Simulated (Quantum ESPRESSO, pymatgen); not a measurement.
## SnO (Romarchite): relaxed cells against the measured structure

A determination of SnO (Romarchite) (doi:10.1016/0022-4596(81)90068-2, 1981; from the Crystallography Open Database) has the symmetry P4/nmm by its coordinates and, in the standard setting, a = 3.7986 Å, c = 4.8408 Å; the temperature isn't stated. Of 3 other database entries left by a screen for date, conditions and known doubts (one for each paper, copies merged, outliers from papers on other subjects dropped), 2 agree within 0.3 % on the edges; their volumes differ by +0.1 to +3.8 %. The database also has entries of this formula in Cmc2_1, which weren't examined. The calculations give a static lattice, without the thermal and zero-point expansion that the measured cell holds, so a cell somewhat smaller than measured can be the better one. The base settings aren't converged: a higher cutoff moves the PBE volume by -4.1 %. How near does each level of theory come, and at what cost?

Main program and level: Quantum ESPRESSO 7.5; plane-wave DFT, scalar-relativistic, without spin-orbit coupling; levels PBE, LDA, vdW-DF-cx, rVV10, rev-vdW-DF2 and PBE-D3(BJ), program as each step says.

### 1. Starting point

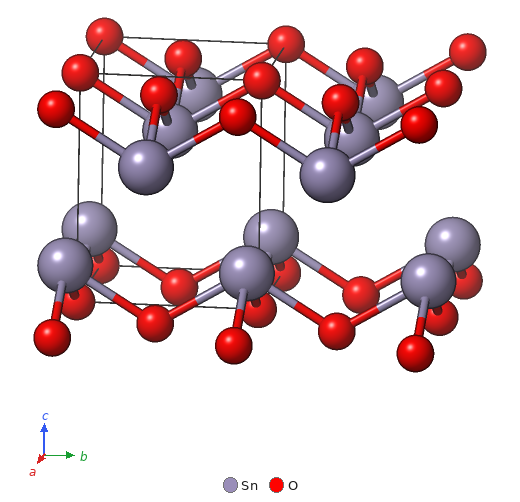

Start, viewed slightly off an axis; tin purple, oxygen red. 2×2×1 cells are drawn. Some periodic images of atoms are drawn too.

Structure file:

```cif
data_structure
_symmetry_space_group_name_H-M 'P4/nmm:1'
_symmetry_Int_Tables_number 129
_cell_length_a 3.7986
_cell_length_b 3.7986
_cell_length_c 4.8408
_cell_angle_alpha 90.000
_cell_angle_beta 90.000
_cell_angle_gamma 90.000
_cell_volume 69.85
loop_
_atom_site_label
_atom_site_type_symbol
_atom_site_symmetry_multiplicity
_atom_site_Wyckoff_symbol
_atom_site_fract_x
_atom_site_fract_y
_atom_site_fract_z
_atom_site_occupancy
Sn1 Sn 2 c 0.50000 0.00000 0.23690 1
O1 O 2 a 0.00000 0.00000 0.00000 1
```

### 2. PBE, the base run (Quantum ESPRESSO, GBRV 1.5 ultrasoft)

The work starts with PBE at the base settings of this series. The cutoff is 544 eV.

pw.in reads:

```
&control
  calculation = 'vc-relax'
  pseudo_dir = './'
  outdir = './tmp'
  disk_io = 'none'
  tstress = .true.
  tprnfor = .true.
  forc_conv_thr = 3.89e-04
  etot_conv_thr = 1.0e-4
  nstep = 60
/
&system
  ibrav = 0
  nat = 4
  ntyp = 2
  ecutwfc = 40
  ecutrho = 240
  occupations = 'smearing'
  smearing = 'fd'
  degauss = 0.00367
/
&electrons
  conv_thr = 2.0e-08
  mixing_beta = 0.4
  electron_maxstep = 120
/
&ions
/
&cell
  press_conv_thr = 0.15
/
ATOMIC_SPECIES
  Sn 118.710 sn_pbe_v1.4.uspp.F.UPF
  O 15.999 o_pbe_v1.2.uspp.F.UPF
CELL_PARAMETERS angstrom
  3.79860000 0.00000000 0.00000000
  0.00000000 3.79860000 0.00000000
  0.00000000 0.00000000 4.84080000
ATOMIC_POSITIONS crystal
  Sn 0.50000000 0.00000000 0.23690000
  Sn 0.00000000 0.50000000 0.76310000
  O 0.00000000 0.00000000 0.00000000
  O 0.50000000 0.50000000 0.00000000
K_POINTS automatic
  7 7 6 0 0 0
```

On the command line:

```sh
OMP_NUM_THREADS=1 mpirun -n 4 pw.x -nk 4 -in pw.in > pw.x.log
```

The program printed:

```text
Program PWSCF v.7.5 starts

     This program is part of the open-source Quantum ESPRESSO suite
     for quantum simulation of materials; please cite
         "P. Giannozzi et al., J. Phys.:Condens. Matter 21 395502 (2009);
         "P. Giannozzi et al., J. Phys.:Condens. Matter 29 465901 (2017);
         "P. Giannozzi et al., J. Chem. Phys. 152 154105 (2020);
          URL
     in publications or presentations arising from this work. More details at

     Parallel version (MPI & OpenMP), running on       4 processor cores
     Number of MPI processes:                 4
     Threads/MPI process:                     1

     MPI processes distributed on     1 nodes
     13146 MiB available memory on the printing compute node when the environment starts

     Current dimensions of program PWSCF are:
     Max number of different atomic species (ntypx) = 10
     Max number of k-points (npk) =  40000
     Max angular momentum in pseudopotentials (lmaxx) =  4
     Message from routine setup:
     using ibrav=0 with symmetry is DISCOURAGED, use correct ibrav instead

     K-points division:     npool     =       4
     Subspace diagonalization in iterative solution of the eigenvalue problem:
     a serial algorithm will be used

     G-vector sticks info
     --------------------
     sticks:   dense  smooth     PW     G-vecs:    dense   smooth      PW
     Sum         981     665    193                29593    16149    2645

     Using Slab Decomposition

     bravais-lattice index     =            0
     lattice parameter (alat)  =       7.1783  a.u.
     unit-cell volume          =     471.3688 (a.u.)^3
     number of atoms/cell      =            4
     number of atomic types    =            2
     number of electrons       =        40.00
     number of Kohn-Sham states=           24
     kinetic-energy cutoff     =      40.0000  Ry
     charge density cutoff     =     240.0000  Ry
     scf convergence threshold =      2.0E-08
     mixing beta               =       0.4000
     number of iterations used =            8  plain     mixing
     energy convergence thresh.=      1.0E-04
     force convergence thresh. =      3.9E-04
     press convergence thresh. =      1.5E-01
     Exchange-correlation= SLA  PW   PBE  PBE
                           (   1   4   3   4   0   0   0)
     nstep                     =           60

     celldm(1)=   7.178314  celldm(2)=   0.000000  celldm(3)=   0.000000
     celldm(4)=   0.000000  celldm(5)=   0.000000  celldm(6)=   0.000000

     crystal axes: (cart. coord. in units of alat)
               a(1) = (   1.000000   0.000000   0.000000 )
               a(2) = (   0.000000   1.000000   0.000000 )
               a(3) = (   0.000000   0.000000   1.274364 )

     reciprocal axes: (cart. coord. in units 2 pi/alat)
               b(1) = (  1.000000  0.000000  0.000000 )
               b(2) = (  0.000000  1.000000  0.000000 )
               b(3) = (  0.000000  0.000000  0.784705 )

     PseudoPot. # 1 for Sn read from file:
     ./sn_pbe_v1.4.uspp.F.UPF
     Pseudo is Ultrasoft + core correction, Zval = 14.0
     Generated by new atomic code, or converted to UPF format
     Using radial grid of  891 points,  6 beta functions with:
                l(1) =   0
                l(2) =   0
                l(3) =   1
                l(4) =   1
                l(5) =   2
                l(6) =   2
     Q(r) pseudized with  8 coefficients,  rinner =    1.350   1.350   1.350
                                                       1.350   1.350

     PseudoPot. # 2 for O  read from file:
     ./o_pbe_v1.2.uspp.F.UPF
     Pseudo is Ultrasoft + core correction, Zval =  6.0
     Generated by new atomic code, or converted to UPF format
     Using radial grid of  737 points,  5 beta functions with:
                l(1) =   0
                l(2) =   0
                l(3) =   1
                l(4) =   1
[...]
Q(r) pseudized with  8 coefficients,  rinner =    0.900   0.900   0.900
                                                       0.900   0.900

     atomic species   valence    mass     pseudopotential
     Sn               14.00   118.71000     Sn( 1.00)
     O                 6.00    15.99900     O ( 1.00)

     16 Sym. Ops., with inversion, found ( 8 have fractional translation)

   Cartesian axes

     site n.     atom                  positions (alat units)
         1        Sn     tau(   1) = (   0.5000000   0.0000000   0.3018969  )
         2        Sn     tau(   2) = (   0.0000000   0.5000000   0.9724674  )
         3        O      tau(   3) = (   0.0000000   0.0000000   0.0000000  )
         4        O      tau(   4) = (   0.5000000   0.5000000   0.0000000  )

     number of k points=    40  Fermi-Dirac smearing, width (Ry)=  0.0037
     [... k-point list left out ...]

     Dense  grid:    29593 G-vectors     FFT dimensions: (  36,  36,  45)

     Smooth grid:    16149 G-vectors     FFT dimensions: (  30,  30,  40)

     Estimated max dynamical RAM per process >      54.96 MB

     Estimated total dynamical RAM >     198.18 MB

     Check: negative core charge=   -0.000003

     Initial potential from superposition of free atoms

     starting charge      37.9999, renormalised to      40.0000
[...]
Exchange-correlation= SLA  PW   PBE  PBE
                           (   1   4   3   4   0   0   0)

     celldm(1)=   7.178314  celldm(2)=   0.000000  celldm(3)=   0.000000
     celldm(4)=   0.000000  celldm(5)=   0.000000  celldm(6)=   0.000000

     crystal axes: (cart. coord. in units of alat)
               a(1) = (   1.018212   0.000000   0.000000 )
               a(2) = (   0.000000   1.018212   0.000000 )
               a(3) = (   0.000000   0.000000   1.317549 )

     reciprocal axes: (cart. coord. in units 2 pi/alat)
               b(1) = (  0.982113  0.000000  0.000000 )
               b(2) = (  0.000000  0.982113  0.000000 )
               b(3) = (  0.000000  0.000000  0.758985 )

     PseudoPot. # 1 for Sn read from file:
     ./sn_pbe_v1.4.uspp.F.UPF
     Pseudo is Ultrasoft + core correction, Zval = 14.0
     Generated by new atomic code, or converted to UPF format
     Using radial grid of  891 points,  6 beta functions with:
[...]
Q(r) pseudized with  8 coefficients,  rinner =    1.350   1.350   1.350
                                                       1.350   1.350

     PseudoPot. # 2 for O  read from file:
     ./o_pbe_v1.2.uspp.F.UPF
     Pseudo is Ultrasoft + core correction, Zval =  6.0
     Generated by new atomic code, or converted to UPF format
     Using radial grid of  737 points,  5 beta functions with:
                l(1) =   0
                l(2) =   0
                l(3) =   1
                l(4) =   1
                l(5) =   2
     Q(r) pseudized with  8 coefficients,  rinner =    0.900   0.900   0.900
                                                       0.900   0.900

     atomic species   valence    mass     pseudopotential
     Sn               14.00   118.71000     Sn( 1.00)
     O                 6.00    15.99900     O ( 1.00)

     16 Sym. Ops., with inversion, found ( 8 have fractional translation)

   Cartesian axes

     site n.     atom                  positions (alat units)
         1        Sn     tau(   1) = (   0.5091061   0.0000000   0.3051913  )
         2        Sn     tau(   2) = (   0.0000000   0.5091061   1.0123580  )
         3        O      tau(   3) = (   0.0000000   0.0000000   0.0000000  )
         4        O      tau(   4) = (   0.5091061   0.5091061  -0.0000000  )

     number of k points=    40  Fermi-Dirac smearing, width (Ry)=  0.0037
     [... k-point list left out ...]

     Dense  grid:    31695 G-vectors     FFT dimensions: (  40,  40,  48)

     Smooth grid:    17183 G-vectors     FFT dimensions: (  30,  30,  40)

     Estimated max dynamical RAM per process >      59.95 MB

     Estimated total dynamical RAM >     216.60 MB

     Check: negative core charge=   -0.000003

     Initial potential from superposition of free atoms

     starting charge      37.9999, renormalised to      40.0000
     Starting wfcs are   26 randomized atomic wfcs

[...]
per-process dynamical memory:    55.3 Mb

     Self-consistent Calculation

[...]
c_bands:  1 eigenvalues not converged
[...]
total energy              =    -383.15607713 Ry
[...]
iteration #  9     ecut=    40.00 Ry     beta= 0.40
     Davidson diagonalization with overlap
     ethr =  1.04E-09,  avg # of iterations =  2.6

     total cpu time spent up to now is      108.9 secs

     total energy              =    -383.15607721 Ry
     estimated scf accuracy    <       0.00000010 Ry

     iteration # 10     ecut=    40.00 Ry     beta= 0.40
     Davidson diagonalization with overlap
     ethr =  2.55E-10,  avg # of iterations =  4.5

     total cpu time spent up to now is      109.9 secs

     total energy              =    -383.15607727 Ry
     estimated scf accuracy    <       0.00000004 Ry

     iteration # 11     ecut=    40.00 Ry     beta= 0.40
     Davidson diagonalization with overlap
     ethr =  8.81E-11,  avg # of iterations =  2.0

     total cpu time spent up to now is      110.7 secs

     total energy              =    -383.15607727 Ry
     estimated scf accuracy    <          5.6E-09 Ry

     iteration # 12     ecut=    40.00 Ry     beta= 0.40
     Davidson diagonalization with overlap
     ethr =  1.41E-11,  avg # of iterations =  3.1

     total cpu time spent up to now is      111.6 secs

     total energy              =    -383.15607727 Ry
     estimated scf accuracy    <          7.7E-10 Ry

     iteration # 13     ecut=    40.00 Ry     beta= 0.40
     Davidson diagonalization with overlap
     ethr =  1.93E-12,  avg # of iterations =  3.0

     total cpu time spent up to now is      112.5 secs

     End of self-consistent calculation
     [... eigenvalues left out ...]
     the Fermi energy is     9.2412 ev

!    total energy              =    -383.15607728 Ry
     estimated scf accuracy    <          1.2E-11 Ry
     smearing contrib. (-TS)   =      -0.00000251 Ry
     internal energy E=F+TS    =    -383.15607477 Ry

     The total energy is F=E-TS. E is the sum of the following terms:
     one-electron contribution =    -163.10940406 Ry
     hartree contribution      =     109.28888557 Ry
     xc contribution           =    -100.66158808 Ry
     ewald contribution        =    -228.67396819 Ry

     convergence has been achieved in  13 iterations

     Forces acting on atoms (cartesian axes, Ry/au):

     atom    1 type  1   force =     0.00000000    0.00000000    0.00016327
     atom    2 type  1   force =     0.00000000    0.00000000   -0.00016327
     atom    3 type  2   force =     0.00000000    0.00000000    0.00000000
     atom    4 type  2   force =     0.00000000    0.00000000    0.00000000

     Total force =     0.000231     Total SCF correction =     0.000022

     Computing stress (Cartesian axis) and pressure

          total   stress  (Ry/bohr**3)                   (kbar)     P=        1.39
   0.00000625   0.00000000   0.00000000            0.92        0.00        0.00
   0.00000000   0.00000625   0.00000000            0.00        0.92        0.00
   0.00000000   0.00000000   0.00001589            0.00        0.00        2.34

     Message from routine punch:
     Nothing written, as per user request (disk_io='none')

     [... timings left out ...]
=------------------------------------------------------------------------------=
   JOB DONE.
=------------------------------------------------------------------------------=
```

It took 1.9 min on 4 MPI ranks of Arm Neoverse V1, shared host; peak memory 0.38 GiB; 7.6 min of CPU time.

Step by step:

| step | energy less that of the first step (eV) | largest force (eV/Å) | volume (Å³) |
| --- | --- | --- | --- |
| 1 | 0.0000 | 0.5552 | 69.85 |
| 2 | -0.0425 | 0.0048 | 71.60 |
| 3 | -0.0494 | 0.2044 | 72.67 |
| 4 | -0.0516 | 0.1875 | 73.07 |
| 5 | -0.0535 | 0.1378 | 73.39 |
| 6 | -0.0551 | 0.0551 | 73.79 |
| 7 | -0.0558 | 0.0057 | 74.11 |
| 8 | -0.0564 | 0.0377 | 74.30 |
| 9 | -0.0572 | 0.0542 | 74.52 |
| 10 | -0.0580 | 0.0475 | 74.80 |
| 11 | -0.0582 | 0.0179 | 74.91 |
| 12 | -0.0583 | 0.0041 | 74.87 |
| 13 | -0.0615 | 0.0042 | 74.87 |

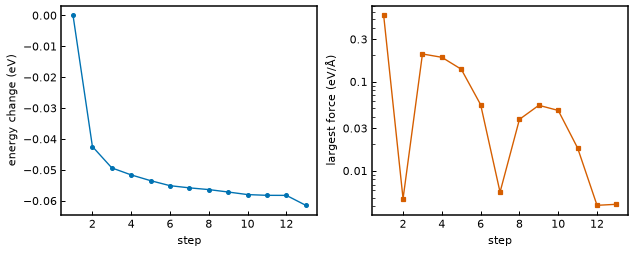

Energy and largest force along the relaxation.

```
conventional cell, symmetrised  before  after  change
                         a (Å)   3.799  3.868  +1.8 %
                         b (Å)   3.799  3.868  +1.8 %
                         c (Å)   4.841  5.005  +3.4 %
              volume (Å³/atom)   17.46  18.72  +7.2 %
```

The atoms that moved most (Å, as changes of fractional coordinates times the final cell):

| atom | dx | dy | dz | length |
| --- | --- | --- | --- | --- |
| Sn1 | 0.000 | 0.000 | -0.026 | 0.026 |
| Sn2 | 0.000 | 0.000 | 0.026 | 0.026 |

The relaxed structure:

```xyz
4
Lattice="3.8678 0.0000 0.0000 0.0000 3.8678 0.0000 0.0000 0.0000 5.0048" Properties=species:S:1:pos:R:3 pbc="T T T"
Sn    1.9339    0.0000    1.1593
Sn    0.0000    1.9339    3.8455
O     0.0000    0.0000    0.0000
O     1.9339    1.9339    0.0000
```

Quantum ESPRESSO ends a cell relaxation with one calculation on a basis chosen anew, whose energy isn't comparable with those of the walk. The program keeps the symmetry of the start, so no distortion to lower symmetry was tested.

Conventional cell: a = 3.8678 Å (+1.82 %), c = 5.0048 Å (+3.39 %); volume 18.718 Å³ an atom.

PBE: volume error +7.2 %.

### 3. LDA

LDA binds too strongly as a rule, so it should give a small cell.

Changes to pw.in since step 2:

```diff
@@ -32,4 +32,4 @@
 ATOMIC_SPECIES
-  Sn 118.710 sn_pbe_v1.4.uspp.F.UPF
-  O 15.999 o_pbe_v1.2.uspp.F.UPF
+  Sn 118.710 sn_lda_v1.4.uspp.F.UPF
+  O 15.999 o_lda_v1.2.uspp.F.UPF
 CELL_PARAMETERS angstrom
```

The program printed:

```text
[banner, memory and clock lines left out]
Program PWSCF v.7.5 starts

          URL

     Message from routine setup:
     using ibrav=0 with symmetry is DISCOURAGED, use correct ibrav instead

     G-vector sticks info

     bravais-lattice index     =            0
     lattice parameter (alat)  =       7.1783  a.u.
     unit-cell volume          =     471.3688 (a.u.)^3
     number of atoms/cell      =            4
[...]
SCF correction compared to forces is large: reduce conv_thr to get better values

     Computing stress (Cartesian axis) and pressure

          total   stress  (Ry/bohr**3)                   (kbar)     P=        5.62
[...]
0.00000000   0.00002673   0.00000000            0.00        3.93        0.00
   0.00000000   0.00000000   0.00006124            0.00        0.00        9.01

     Message from routine punch:
     Nothing written, as per user request (disk_io='none')

     [... timings left out ...]
[key lines of the parts left out:]
!    total energy              =    -382.45511598 Ry
the Fermi energy is    10.8170 ev
convergence has been achieved in  13 iterations
```

Elapsed: 1.7 min, on 4 MPI ranks; peak memory 0.35 GiB; 6.8 min of CPU time.

Conventional cell: a = 3.7651 Å (-0.88 %), c = 4.5647 Å (-5.70 %); volume 16.177 Å³ an atom.

The last calculation, on a fresh basis, leaves +0.56 GPa. That residue limits the comparison, and a cutoff test may show a larger error.

LDA: volume error -7.4 %, against +7.2 % for PBE; the edges move by 8.79 % at most.

### 4. vdW-DF-cx

vdW-DF-cx is a nonlocal functional that holds dispersion in the density itself; it runs on the PBE potentials.

Changes to pw.in since step 3:

```diff
@@ -20,2 +20,3 @@
   degauss = 0.00367
+  input_dft = 'vdw-df-cx'
 /
@@ -32,4 +33,4 @@
 ATOMIC_SPECIES
-  Sn 118.710 sn_lda_v1.4.uspp.F.UPF
-  O 15.999 o_lda_v1.2.uspp.F.UPF
+  Sn 118.710 sn_pbe_v1.4.uspp.F.UPF
+  O 15.999 o_pbe_v1.2.uspp.F.UPF
 CELL_PARAMETERS angstrom
```

The program printed:

```text
[banner, memory and clock lines left out]
Program PWSCF v.7.5 starts

          URL

     IMPORTANT: XC functional enforced from input :
     Exchange-correlation= VDW-DF-CX
                           (   1   4  27   0   1   0   0)
     Any further DFT definition will be discarded
     Please, verify this is what you really want

     Message from routine setup:
     using ibrav=0 with symmetry is DISCOURAGED, use correct ibrav instead

[...]
0.00000000   0.00000000   0.00002047            0.00        0.00        3.01

     Message from routine punch:
     Nothing written, as per user request (disk_io='none')

     [... timings left out ...]
Note: The following floating-point exceptions are signalling: IEEE_UNDERFLOW_FLAG
Note: The following floating-point exceptions are signalling: IEEE_UNDERFLOW_FLAG
Note: The following floating-point exceptions are signalling: IEEE_UNDERFLOW_FLAG
Note: The following floating-point exceptions are signalling: IEEE_UNDERFLOW_FLAG
[key lines of the parts left out:]
!    total energy              =    -382.73819292 Ry
the Fermi energy is    10.1887 ev
convergence has been achieved in  13 iterations
```

Run time: 2.4 min. Hardware: 4 MPI ranks; peak memory 0.45 GiB; 9.8 min of CPU time.

Conventional cell: a = 3.8222 Å (+0.62 %), c = 4.6874 Å (-3.17 %); volume 17.120 Å³ an atom.

vdW-DF-cx: volume error -2.0 %, against +7.2 % for PBE; the edges move by 6.34 % at most.

[end of part 1 of 2]

[Logs are printed without paths, hosts, clocks, repeated set-up lines and the standing remarks that a program may print on its own settings, such as how far it seeks lower states.]

[Hosts, paths, dates, database ids (printed as entryN), source tags and the programs' standing remarks are cut or masked in the printed files.]

[Quantum ESPRESSO's closing line is left out.]
